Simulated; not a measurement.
# Changed inputs in constrained RPA: PtCl2 (Pnnm)

What does U in PtCl2 (Pnnm) depend on besides the window?

Method: constrained RPA on LDA, plane waves, PAW.

## 1. Starting point

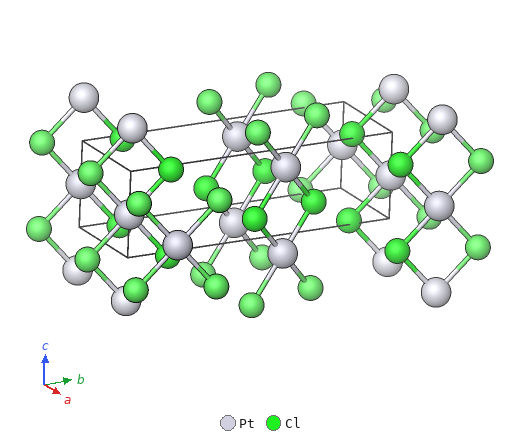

Start, viewed slightly off an axis; platinum light grey, chlorine green. 2×1×1 cells are drawn. Some periodic images of atoms are drawn too.

The cell and positions are those that the Materials Project relaxed with its own functionals (PBE, PBE+U or r2SCAN), kept fixed. Spin-orbit coupling is left out unless a step names it. The default PAW set here is soft_2. Its files were made with PBE.

## 2. Base: Pt d, bands v8 to c2, 4×2×6 mesh, medium accuracy

Constrained RPA screens the interaction with every transition except those inside the target bands, which a later many-body model would treat itself.

input.yaml reads:

```yaml
crystal:
  lattice:
    - [-0.71643646, -0.71643646, 3.62328928]
    - [-7.63300421, -7.63300421, -3.01856245]
    - [2.42648977, -2.42648977, 0.0]
  atoms:
    - { symbol: Pt, position: [0.0, 0.0, 0.5] }
    - { symbol: Pt, position: [0.5, 0.5, 0.0] }
    - { symbol: Cl, position: [0.88890426, 0.86664778, 0.0] }
    - { symbol: Cl, position: [0.38890426, 0.63335222, 0.5] }
    - { symbol: Cl, position: [0.11109574, 0.13335222, 0.0] }
    - { symbol: Cl, position: [0.61109574, 0.36664778, 0.5] }
kpoints:
  mp_grid: { grid: [8, 2, 6] }
hamiltonian:
  xc: lda
scf:
  occupations: { method: gaussian, width: 0.08 }
  n_extra_bands: 24
  max_iter: 150
output:
  crpa:
    kmesh: [4, 2, 6]
    target_bands: [v8, c2]
    projections: [{ species: Pt, l: d, shell: 5 }]
  local_orbitals:
    kmesh: [8, 4, 12]
    orbitals: [{ species: Pt, l: d, shell: 5 }]
    window: { bands: [v8, c2] }
    seedname: lo
```

On the command line:

```sh
> dft run input.yaml --threads 4 --pin off --max-ram 9216MiB --backend cpu --events-out ev --progress --plain --runs-dir out
```

Numbers of over 12 decimals in the logs are rounded to 6 here.

Output:

```text
scf.n_extra_bands = 24 over 32 filled bands (N_el = 64.0): the run solves 56 bands
Engine: dft, aarch64-unknown-linux-gnu
Pseudopotentials: kind: paw
Pseudopotential: Pt, paw, valence charge 18, recommended cutoff 420 eV (normal), Pt.paw
Pseudopotential: Cl, paw, valence charge 7, recommended cutoff 420 eV (normal), Cl.paw
Functional definition: SPW92
  exchange = slater_x
  correlation = pw_c
Crystal: 6 atoms, lattice volume = 144.712 Å³
Basis set: ecut = 420 eV, 2859 PW (Γ)
Bands: 56, of which v1, the nominal top of the filled ones, is band 32 counted from 1 (31 counted from 0)
Symmetry: 8 space group operations
Space group: Pnnm (ITA 58), of the structure as read, at distance tolerance 5.3e-5 Å
k-points: 40 of 96
Non-local potential: Pt, projectors of the file, l = 0: 3, l = 1: 2, l = 2: 2, l = 3: 1
Non-local potential: Cl, projectors of the file, l = 0: 2, l = 1: 2, l = 2: 2
PAW form: soft (Blöchl's): semilocal exchange-correlation on the pseudo side does not see the compensation charge
PAW frozen core: Pt, regenerated for the run's functional, and the local potential with it (the file was generated under x = pbe(κ = 0.804, μ = 0.219515), c = pbe(β = 0.066725))
PAW frozen core: Cl, regenerated for the run's functional, and the local potential with it (the file was generated under x = pbe(κ = 0.804, μ = 0.219515), c = pbe(β = 0.066725))
PAW one-centre angular grid: Pt, 590 points (default); XC on 64 Gauss nodes
PAW one-centre angular grid: Cl, 110 points (default); XC on 64 Gauss nodes
Initial density: superposition of atomic densities (neutral atoms: chi_scale 0, normalization atom), corrected by the library's trained network
Initial wavefunctions: pseudopotential atomic-orbital guess
Functional: x = slater, c = lda
SCF iter   1: F=—  HF=-28667.910432 eV  |F-HF|=—  |Δ(HF+E_count)|=         —  Δρ=7.13e-3  dr2=6.06e-2  ethr=1.77e-3  ⟨swp⟩=5.5  Hψ=9342  notcnv=0  defer=543
preconditioner: auto → Resta (q_TF=auto, 2.381 Å⁻¹)  ε∞=3.2  [insulator: Δε(μ)=0.875 eV  Ē_g=14.564 eV  σ=0.080 eV  W_gap=1.00  n_scr=32 (ndim 8)  ℏωp=21.4 eV  f_vac=0.089  D(μ)=0.00/eV (n_scr^D=0)  ε∞_Penn≈3.2]
SCF iter   2: F=—  HF=-28667.895112 eV  |F-HF|=—  |Δ(HF+E_count)|=   1.53e-2  Δρ=3.63e-3  dr2=1.41e-2  ethr=9.47e-5  ⟨swp⟩=1.0  Hψ=2601  notcnv=0  defer=616
SCF iter   3: F=—  HF=-28667.891368 eV  |F-HF|=—  |Δ(HF+E_count)|=   3.74e-3  Δρ=5.03e-4  dr2=5.12e-4  ethr=2.20e-5  ⟨swp⟩=2.6  Hψ=2450  notcnv=0  defer=616
SCF iter   4: F=—  HF=-28667.891365 eV  |F-HF|=—  |Δ(HF+E_count)|=   3.46e-6  Δρ=2.26e-4  dr2=9.95e-5  ethr=8.00e-7  ⟨swp⟩=2.0  Hψ=2176  notcnv=0  defer=616
SCF iter   5: F=—  HF=-28667.891361 eV  |F-HF|=—  |Δ(HF+E_count)|=   4.12e-6  Δρ=1.08e-4  dr2=2.25e-5  ethr=1.56e-7  ⟨swp⟩=2.0  Hψ=2266  notcnv=0  defer=616
[...]
cRPA screening: q 4/48 (q-point 3)
cRPA screening: q 6/48 (q-point 4)
cRPA screening: q 7/48
cRPA screening: q 8/48
cRPA screening: q 10/48 (q-point 9)
cRPA screening: q 12/48 (q-point 10)
cRPA screening: q 13/48
cRPA screening: q 15/48 (q-point 14)
cRPA screening: q 17/48 (q-point 15)
cRPA screening: q 19/48 (q-point 16)
cRPA screening: q 21/48 (q-point 17)
[...]
cRPA screening: q 43/48 (q-point 31)
cRPA screening: q 44/48 (q-point 32)
cRPA screening: q 46/48 (q-point 33)
cRPA screening: q 48/48 (q-point 34)
SCF converged after 7 iterations
Free energy (F): -28667.891360 eV
Harris-Foulkes:  -28667.891360 eV  (|F-HF|=3.02e-8)
Internal energy: -28667.891360 eV  (E = F + TS)
E sigma→0 (E₀):  -28667.891360 eV
Fermi energy:    6.434636 eV
--- Per-component energies (eV) ---
  E_band       = -890.086150
  E_kinetic    = 1916.966033
  E_local      = -7375.800445  (includes V_loc(G=0)·N_el)
  E_nonlocal   = 537.695900
  E_hartree    = 2849.142318
  E_xc         = -938.432307
  E_vxc        = -1083.483577  (∫ρ·V_xc dr)
  E_paw        = -20857.061435  (= ΣΔE_a)
  E_vpaw       = -583.759480  (= ΣTr[D̂ρ^β])
  E_aug_tail   = 0.000709  (compensation charges beyond the density's cutoff)
  E_ewald      = -4802.091840
  E_core_change = 1.689706  (= ΣΔE_core)
  E_smearing   = -0.000000  (= −TS)
  E_closure    = -0.000000  (closes the sum)
  Σ components = -28667.891360   (vs F -28667.891360, Δ=0.00e0)
--- Band table (eV; the first three rows and the last of 40) ---
  k-point 0: bands = [... 28 lower, 4.5503, 4.5504, 5.8006, 5.9906, 7.4815, 7.8769, 9.3756, 11.0205, ... 20 higher]
  k-point 1: bands = [... 28 lower, 4.8999, 5.0049, 5.5509, 5.6903, 7.0497, 7.2512, 10.2304, 10.9009, ... 20 higher]
  k-point 2: bands = [... 28 lower, 4.9240, 4.9451, 5.4780, 5.5902, 6.8836, 7.5988, 10.3784, 11.0293, ... 20 higher]
  k-point 39: bands = [... 28 lower, 5.5948, 5.5948, 5.8413, 5.8413, 7.6134, 7.6134, 9.7633, 9.7633, ... 20 higher]
--- cRPA (band scheme, projected local orbitals): target bands 25..34 (1-based), 10 Wannier function(s), 4×2×6 mesh, 68 bands' worth read of 73 solved, ecut_chi 136.0 eV, v(q+G=0) probe_charge, pair densities all_electron ---
  χ-basis size per q: N_G = 504..538
  window electrons = 16.0000, filled by tetrahedron_uncorrected; constrained ε̄⁻¹(q = 0, 0) head = 0.247745; min gauge Gram eig = 0.4230
  Kanamori averages over each shell's own Wannier functions (sites counted from 0, functions from 1):
  Each shell's averages of U are screened by what lies outside the whole window alone: parameters of one model of all the shells.
    Site 0, 5D, 5 of 5 d orbitals (Wannier functions 1, 2, 3, 4, 5; wannier90's mr 1, 2, 3, 4, 5):
      screened: U = 3.5216 eV, U' = 2.7927 eV, J = 0.2580 eV
      screened, to within: U = 7.6e-3 eV, U' = 7.6e-3 eV, J = 4.0e-4 eV
      bare: V = 11.4423 eV, V' = 10.3352 eV, J = 0.3516 eV
    Site 1, 5D, 5 of 5 d orbitals (Wannier functions 6, 7, 8, 9, 10; wannier90's mr 1, 2, 3, 4, 5):
      screened: U = 3.4313 eV, U' = 2.8153 eV, J = 0.2806 eV
      screened, to within: U = 7.4e-3 eV, U' = 7.4e-3 eV, J = 4.4e-4 eV
      bare: V = 11.2588 eV, V' = 10.3811 eV, J = 0.3975 eV
  Hermiticity witness max|P − P†| over intra, direct and exchange elements: 1.07e-14 eV (screened), 3.47e-18 eV (bare)
  Reality witness max|Im| over intra, direct and exchange elements: 2.85e-9 eV (screened), 3.13e-12 eV (bare)
```

Wall time 21 min (4 threads of Arm Neoverse V2, shared host); peak memory 0.97 GiB.

Reading the cycles: dr2 is the Hartree energy of the density residual (eV), the measure of convergence; HF is the Harris–Foulkes estimate of the energy, which meets the free energy F at convergence.

Numbers from this step:

| Quantity | Value |
| --- | --- |
| U | 3.522 eV |
| U prime (inter-orbital) | 2.793 eV |
| J | 0.2580 eV |
| bare V | 11.44 eV |
| bare J | 0.3516 eV |
| stated bound on U | 0.007528 eV |
| U over bare V | 0.3078 |
| electrons in the window | 16 |
| head of the constrained inverse dielectric matrix | 0.2477 |
| least eigenvalue of the projection's overlap | 0.4230 |
| target functions | 10 |
| bands in the sums | 68 |
| r.m.s. miss of the model bands | 0.001696 eV |
| width of the target bands | 4.256 eV |
| weight of the projected orbitals in the window | 0.7217 |

On the Pt d shell, screening brings the on-site interaction from 11.4 eV down to U = 3.52 eV.

## 3. Changed: 4×2×4 mesh

input.yaml: that of step 2 with these lines changed.

```diff
@@ -22,9 +22,4 @@
   crpa:
-    kmesh: [4, 2, 6]
+    kmesh: [4, 2, 4]
     target_bands: [v8, c2]
     projections: [{ species: Pt, l: d, shell: 5 }]
-  local_orbitals:
-    kmesh: [8, 4, 12]
-    orbitals: [{ species: Pt, l: d, shell: 5 }]
-    window: { bands: [v8, c2] }
-    seedname: lo
```

Output:

```text
[...]
Crystal: 6 atoms, lattice volume = 144.712 Å³
Basis set: ecut = 420 eV, 2859 PW (Γ)
Bands: 56, of which v1, the nominal top of the filled ones, is band 32 counted from 1 (31 counted from 0)
[... 1 set-up line as in the run before ...]
[...]
k-points: 40 of 96
[...]
SCF iter   1: F=—  HF=-28667.910432 eV  |F-HF|=—  |Δ(HF+E_count)|=         —  Δρ=7.13e-3  dr2=6.06e-2  ethr=1.77e-3  ⟨swp⟩=5.5  Hψ=9342  notcnv=0  defer=543
[...]
SCF iter   7: F=-28667.891360 eV  HF=-28667.891360 eV  |F-HF|=3.02e-8  |Δ(HF+E_count)|=   4.15e-7  Δρ=5.59e-6  dr2=5.73e-8  ethr=1.56e-10  ⟨swp⟩=9.8  Hψ=11583  notcnv=0
SCF 1 converged in 7 iterations: F = -28667.891360 eV  dr2 = 5.73e-8
[...]
NSCF: frozen V_eff on 18 k-points
[...]
cRPA screening: q 1/32
cRPA screening: q 2/32
cRPA screening: q 4/32 (q-point 3)
cRPA screening: q 5/32
cRPA screening: q 6/32
cRPA screening: q 8/32 (q-point 7)
[...]
Internal energy: -28667.891360 eV  (E = F + TS)
E sigma→0 (E₀):  -28667.891360 eV
Fermi energy:    6.434636 eV
[...]
--- Band table (eV; the first three rows and the last of 40) ---
  k-point 0: bands = [... 28 lower, 4.5503, 4.5504, 5.8006, 5.9906, 7.4815, 7.8769, 9.3756, 11.0205, ... 20 higher]
  k-point 1: bands = [... 28 lower, 4.8999, 5.0049, 5.5509, 5.6903, 7.0497, 7.2512, 10.2304, 10.9009, ... 20 higher]
  k-point 2: bands = [... 28 lower, 4.9240, 4.9451, 5.4780, 5.5902, 6.8836, 7.5988, 10.3784, 11.0293, ... 20 higher]
  k-point 39: bands = [... 28 lower, 5.5948, 5.5948, 5.8413, 5.8413, 7.6134, 7.6134, 9.7633, 9.7633, ... 20 higher]
[...]
χ-basis size per q: N_G = 504..538
[...]
screened: U = 3.5774 eV, U' = 2.8399 eV, J = 0.2627 eV
      screened, to within: U = 7.7e-3 eV, U' = 7.7e-3 eV, J = 4.1e-4 eV
      bare: V = 11.5977 eV, V' = 10.4797 eV, J = 0.3578 eV
[...]
screened: U = 3.4892 eV, U' = 2.8619 eV, J = 0.2847 eV
      screened, to within: U = 7.6e-3 eV, U' = 7.5e-3 eV, J = 4.4e-4 eV
      bare: V = 11.4189 eV, V' = 10.5244 eV, J = 0.4025 eV
[...]
[key lines of the parts left out:]
SCF converged after 7 iterations
Free energy (F): -28667.891360 eV
```

The job ended after 11 min (4 threads; peak memory 0.91 GiB).

This step gave:

* U: 3.577 eV
* U prime (inter-orbital): 2.840 eV
* J: 0.2627 eV
* bare V: 11.60 eV
* bare J: 0.3578 eV
* stated bound on U: 0.007653 eV
* U over bare V: 0.3085
* electrons in the window: 16
* head of the constrained inverse dielectric matrix: 0.2448
* least eigenvalue of the projection's overlap: 0.4230
* target functions: 10
* bands in the sums: 68
* width of the target bands: 4.256 eV
* weight of the projected orbitals in the window: 0.7217

On the Pt d shell, screening brings the on-site interaction from 11.6 eV down to U = 3.58 eV.

## 4. Changed: 2×1×2 mesh

input.yaml: that of step 3 with these lines changed.

```diff
@@ -22,3 +22,3 @@
   crpa:
-    kmesh: [4, 2, 4]
+    kmesh: [2, 1, 2]
     target_bands: [v8, c2]
```

Output:

```text
[...]
Crystal: 6 atoms, lattice volume = 144.712 Å³
Basis set: ecut = 420 eV, 2859 PW (Γ)
Bands: 56, of which v1, the nominal top of the filled ones, is band 32 counted from 1 (31 counted from 0)
[... 1 set-up line as in the run before ...]
[...]
k-points: 40 of 96
[...]
χ-basis size per q: N_G = 516..538
[...]
screened: U = 3.9085 eV, U' = 3.1217 eV, J = 0.2853 eV
      screened, to within: U = 8.8e-3 eV, U' = 8.8e-3 eV, J = 4.8e-4 eV
      bare: V = 12.4491 eV, V' = 11.2649 eV, J = 0.3874 eV
[...]
screened: U = 3.8256 eV, U' = 3.1424 eV, J = 0.3060 eV
      screened, to within: U = 8.7e-3 eV, U' = 8.7e-3 eV, J = 5.2e-4 eV
      bare: V = 12.2863 eV, V' = 11.3056 eV, J = 0.4281 eV
[...]
[key lines of the parts left out:]
SCF converged after 7 iterations
Free energy (F): -28667.891360 eV
Fermi energy:    6.434636 eV
```

Wall time 33 s (4 threads); peak memory 0.79 GiB; 2 min of CPU time.

Numbers from this step:

```yaml
u: 3.908 eV
u_prime_inter_orbital: 3.122 eV
j: 0.2853 eV
bare_v: 12.45 eV
bare_j: 0.3874 eV
stated_bound_on_u: 0.008786 eV
u_over_bare_v: 0.3140
electrons_in_the_window: 16
head_of_the_constrained_inverse_dielectric_matrix: 0.2333
least_eigenvalue_of_the_projection_s_overlap: 0.4233
target_functions: 10
bands_in_the_sums: 68
width_of_the_target_bands: 4.256 eV
weight_of_the_projected_orbitals_in_the_window: 0.7217
```

On the Pt d shell, screening brings the on-site interaction from 12.4 eV down to U = 3.91 eV.

## 5. Side by side

Times are wall times on 4 threads of Arm Neoverse V2, shared host, good to a factor of about two.

| run | bare V (eV) | U (eV) | J (eV) | bound on U (eV) | width (eV) | time |
| --- | --- | --- | --- | --- | --- | --- |
| target window | 11.44 | 3.522 | 0.258 | 0.0075 | 4.26 | 21 min |
| 4×2×4 mesh | 11.60 | 3.577 | 0.263 | 0.0077 | 4.26 | 11 min |
| 2×1×2 mesh | 12.45 | 3.908 | 0.285 | 0.0088 | 4.26 | 33 s |

## 6. Outcome

```json
{
  "target window": "U 3.52 eV, J 0.26 eV",
  "4×2×4 mesh": "U 3.58 eV, J 0.26 eV",
  "2×1×2 mesh": "U 3.91 eV, J 0.29 eV"
}
```

In words: 4×2×4 mesh moves U by +0.06 eV. 2×1×2 mesh moves U by +0.39 eV at 0.026 times the time. The printed bound covers the solver alone, not the mesh, and no denser mesh than the base was run. The parent state is non-magnetic and the interaction static (zero frequency); U depends on the window and the orbitals, so it belongs to this model alone. Spin-orbit coupling, which is strong for atoms this heavy, is left out.

[Paths, hosts, dates, memory and timing lines, banners, echoed tables and standing remarks are left out of the program output.]

[Logs are printed without paths, hosts, clocks, repeated set-up lines and the standing remarks that a program may print on its own settings, such as how far it seeks lower states.]

[Runs of the session that timed out or met a known fault of the program may be left out.]

[Hosts, paths, dates, database ids (printed as entryN), source tags and the programs' standing remarks are cut or masked in the printed files.]
